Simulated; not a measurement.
# Silver: reflectivity from infrared to ultraviolet

Silver (Ag), cubic, space group Fm3̄m (No. 225), a = 4.085 Å. The response was computed with r²SCAN, for independent particles, on a mesh of 18 × 18 × 18 k-points with the bands interpolated in between. The carriers enter as a Drude term with a damping of 0.05 eV, which is set by hand.

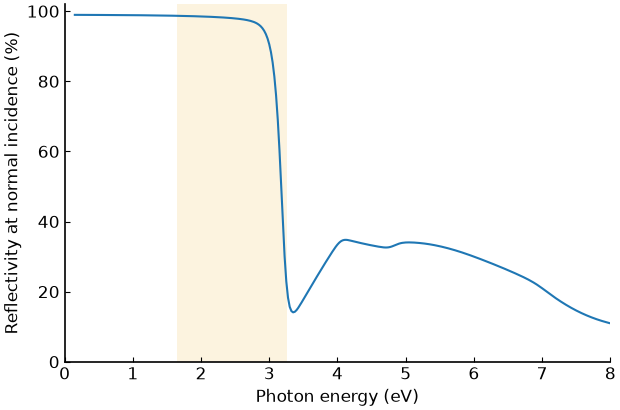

At 0.5 eV the metal reflects 99 % of the light. Within the visible range (shaded) the value runs between 21 and 99 %. Reflectivity falls under one half at 3.2 eV. The carriers alone would have a plasma energy of 9.4 eV; transitions between bands shape the curve as well. The steepest fall, near 3.2 eV, comes with transitions from the filled d bands. r²SCAN puts these too close to the Fermi level, so a measured curve falls at a higher energy.

Local fields are left out.

Cost of the run (SCF, optical response and bands, r2SCAN, Ag, 1 atom, k-mesh 12×12×12, cutoff 500 eV, dense mesh 18×18×18): 9.9 s of wall time on 4 threads of Arm Neoverse V2, shared host.
